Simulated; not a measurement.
# A series of single points on WS2

System: WS2 (6 atoms in the cell).
Method: DFT LDA+D3(BJ), scalar-relativistic, plane waves, PAW, no spin polarisation.

The 6 runs differ only in the geometry, by a shift of atoms along one path in a fixed cell. The shift s is measured from run 4: S3 moves along the Cartesian direction (−1.00, 0.00, 0.00), and W2 and S5 with it in fixed proportion. The structure derives from a Materials Project entry.

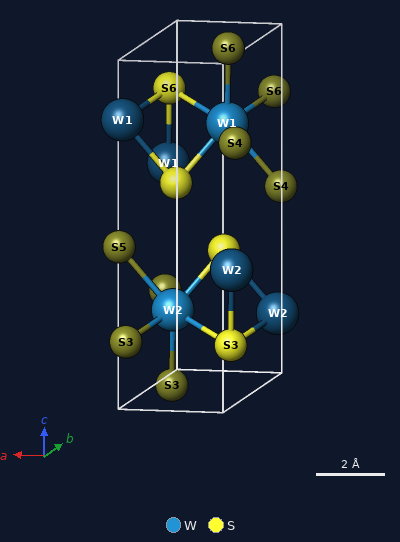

Figure 1. The structure of run 4 (ball-and-stick view of the cell of the calculation, seen at an oblique angle; neighbours outside the cell are drawn fainter; atoms are numbered from 1 in the order of the input).

### Input of run 4
```yaml
crystal:
  lattice:
    - [3.0914600806, 0.0, 0.0]
    - [-1.5457300403, 2.6772829646, 0.0]
    - [0.0, 0.0, 11.5444296982]
  atoms:
    - { symbol: W, position: [0.3333480471, 0.6666666667, 0.7500394997] }
    - { symbol: W, position: [0.6666519529, 0.3333333333, 0.2499605003] }
    - { symbol: S, position: [0.3010655237, 0.6666666667, 0.1142434386] }
    - { symbol: S, position: [0.6343194917, 0.3333333333, 0.6143215319] }
    - { symbol: S, position: [0.3656805083, 0.6666666667, 0.3856784681] }
    - { symbol: S, position: [0.6989344763, 0.3333333333, 0.8857565614] }
basis:
  ecutwfc: 420
kpoints:
  mp_grid: { grid: [12, 12, 4] }
hamiltonian:
  xc: lda
  dispersion: d3bj
scf:
  occupations: { method: gaussian, width: 0.05 }
output:
  forces: true
  stress: true
  eigenvalues: true
```

Command:
```bash
dft run input.yaml --threads 2 --pin off --max-ram 4096MiB --backend cpu --events-out ev --progress --plain --runs-dir out
```

Run 2 differs from it as follows:
```diff
-    - { symbol: W, position: [0.3333480471, 0.6666666667, 0.7500394997] }
-    - { symbol: W, position: [0.6666519529, 0.3333333333, 0.2499605003] }
-    - { symbol: S, position: [0.3010655237, 0.6666666667, 0.1142434386] }
-    - { symbol: S, position: [0.6343194917, 0.3333333333, 0.6143215319] }
-    - { symbol: S, position: [0.3656805083, 0.6666666667, 0.3856784681] }
-    - { symbol: S, position: [0.6989344763, 0.3333333333, 0.8857565614] }
+    - { symbol: W, position: [0.3331611849, 0.6666666667, 0.7500394997] }
+    - { symbol: W, position: [0.6589259459, 0.3333333333, 0.2499605003] }
+    - { symbol: S, position: [0.323482116, 0.6666666667, 0.1142434386] }
+    - { symbol: S, position: [0.634627038, 0.3333333333, 0.6143215319] }
+    - { symbol: S, position: [0.3880272132, 0.6666666667, 0.3856784681] }
+    - { symbol: S, position: [0.6992379897, 0.3333333333, 0.8857565614] }
```

### Results, with one run withheld

```tsv
run	shift s of S3 (Å)	free energy per atom, from the lowest run given (meV)	pressure (GPa)	gap on the mesh (eV)	force along the path (eV/Å)
1	−0.1040	37.24	1.59	0.46	4.259
2	−0.0693	?	?	?	?
3	−0.0347	4.18	0.89	0.48	1.443
4	0.0000	0.00	0.80	0.48	0.001
5	0.0347	4.17	0.89	0.48	−1.440
6	0.1040	37.19	1.59	0.46	−4.257
```

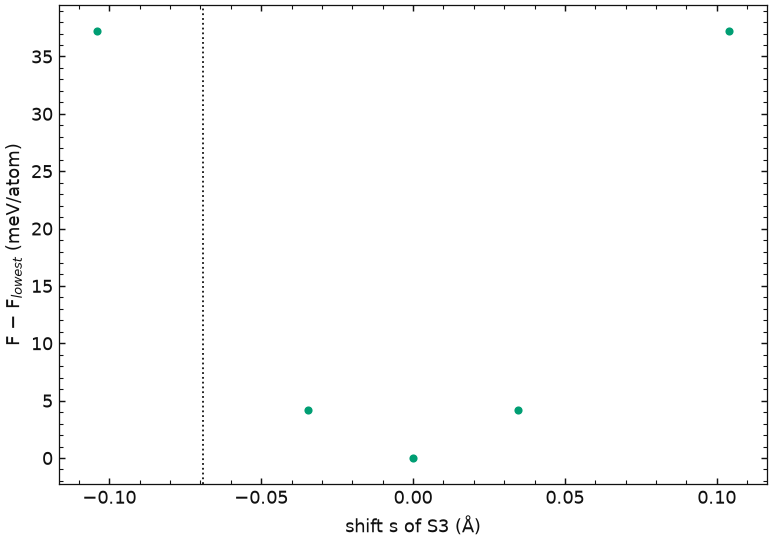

Figure 2. Free energy per atom of the runs given; the dotted line marks run 2.

Fit the runs given and predict run 2.

A cubic polynomial in the coordinate, fitted to the 5 runs given, misses them by at most 0.02 meV per atom. With x = s − 0.0000, it reads F = 0.021974 − 0.13203 x + 3438.8 x² − 10.018 x³ (meV per atom). At run 2 it gives 16.55 meV per atom, and the run itself gives 16.62. The slope of the fit gives a force −dF/ds of 2.861 eV/Å along the path (summed over the atoms that move), and the printed forces give 2.865 eV/Å. The fit has its minimum at s = 0.0000 Å.

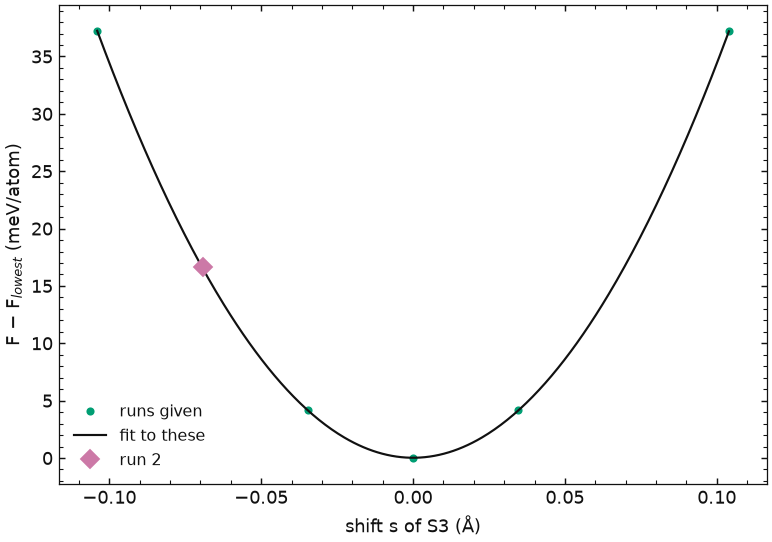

Figure 3. The fit and the withheld run.

### Output, shortened to warnings, some set-up lines, iterations and results (run 2)
```
Warning: the engine holds no damping parameters fitted to this dispersion correction and functional, so the run takes those fitted to pbe (hamiltonian.dispersion, under Limitations)
Basis set: ecut = 420 eV, 1863 PW (Γ)
Symmetry: 1 space group operations
k-points: 292 of 576 (time reversal used)
Initial density: superposition of atomic densities (neutral atoms: chi_scale 0, normalization atom), corrected by the library's trained network
[...]
SCF iter   1: F=—  HF=-23745.848179 eV  |F-HF|=—  |Δ(HF+E_count)|=         —  Δρ=9.07e-3  dr2=8.33e-2  ethr=1.77e-3  ⟨swp⟩=6.3  Hψ=43997  notcnv=0
SCF iter   2: F=—  HF=-23745.837478 eV  |F-HF|=—  |Δ(HF+E_count)|=   1.07e-2  Δρ=5.06e-3  dr2=2.33e-2  ethr=1.60e-4  ⟨swp⟩=1.7  Hψ=12321  notcnv=0  defer=126
SCF iter   3: F=—  HF=-23745.833800 eV  |F-HF|=—  |Δ(HF+E_count)|=   3.68e-3  Δρ=5.26e-4  dr2=3.65e-4  ethr=4.48e-5  ⟨swp⟩=2.0  Hψ=12915  notcnv=0  defer=50
SCF iter   4: F=—  HF=-23745.833760 eV  |F-HF|=—  |Δ(HF+E_count)|=   4.03e-5  Δρ=1.41e-4  dr2=2.47e-5  ethr=7.02e-7  ⟨swp⟩=2.0  Hψ=13372  notcnv=0  defer=50
SCF iter   5: F=—  HF=-23745.833758 eV  |F-HF|=—  |Δ(HF+E_count)|=   2.01e-6  Δρ=3.71e-5  dr2=1.87e-6  ethr=4.75e-8  ⟨swp⟩=2.1  Hψ=13460  notcnv=0  defer=65
SCF iter   6: F=-23745.833758 eV  HF=-23745.833758 eV  |F-HF|=2.81e-8  |Δ(HF+E_count)|=   7.80e-8  Δρ=6.39e-6  dr2=7.26e-8  ethr=1.92e-10  ⟨swp⟩=6.7  Hψ=44290  notcnv=0
SCF 1 converged in 6 iterations: F = -23745.833758 eV  dr2 = 7.26e-8
SCF converged after 6 iterations
Free energy (F): -23745.833758 eV
Harris-Foulkes:  -23745.833758 eV  (|F-HF|=2.81e-8)
Internal energy: -23745.833758 eV  (E = F + TS)
E sigma→0 (E₀):  -23745.833758 eV
Fermi energy:    13.857396 eV
--- Per-component energies (eV) ---
  E_band       = -291.448524
  E_kinetic    = 1346.662555
  E_local      = -3000.806627  (includes V_loc(G=0)·N_el)
  E_nonlocal   = 131.230647
  E_hartree    = 1176.508131
  E_xc         = -922.243071
  E_vxc        = -837.967852  (∫ρ·V_xc dr)
  E_paw        = -18895.343809  (= ΣΔE_a)
  E_vpaw       = -283.594854  (= ΣTr[D̂ρ^β])
  E_aug_tail   = -0.000124  (compensation charges beyond the density's cutoff)
  E_ewald      = -3580.143074
  E_disp       = -2.877480  (pairwise vdW)
  E_core_change = 1.179096  (= ΣΔE_core)
  E_smearing   = -0.000000  (= −TS)
  E_closure    = 0.000000  (closes the sum)
  Σ components = -23745.833758   (vs F -23745.833758, Δ=0.00e0)
--- Forces (eV/Å), atoms counted from 1 ---
  atom   1  W      0.04871969     0.17248104    -0.01244485
  atom   2  W      2.11847932    -0.22642629    -0.49628748
  atom   3  S      0.03778152    -0.04826349    -0.01235415
  atom   4  S      1.10150437    -0.09414768    -0.13257967
  atom   5  S     -2.17911334     0.28999812     0.51134223
  atom   6  S     -1.12737313    -0.09364171     0.14231897
  max |Σ_I F_I| component: 4.94e-6 eV/Å
--- Stress (GPa, compression-positive) ---
        0.611574      -1.301556     -10.516573
       -1.301556       0.679018       0.802516
      -10.516573       0.802516       2.161738
  P = ⅓ Tr σ = 1.1508 GPa (11.508 kbar)
```

Notes on the run: the dispersion correction has no parameters fitted for this combination and takes those fitted for PBE. Spin–orbit coupling is left out, which matters for W.

Time and hardware: 6 timed runs behind this (LDA+D3(BJ) single point; inputs of 6 atoms) took 45 to 66 s of wall time each (median 65 s), on 2 threads of Arm Neoverse N1. The hosts were shared, so the times are rough. The program was a development build.
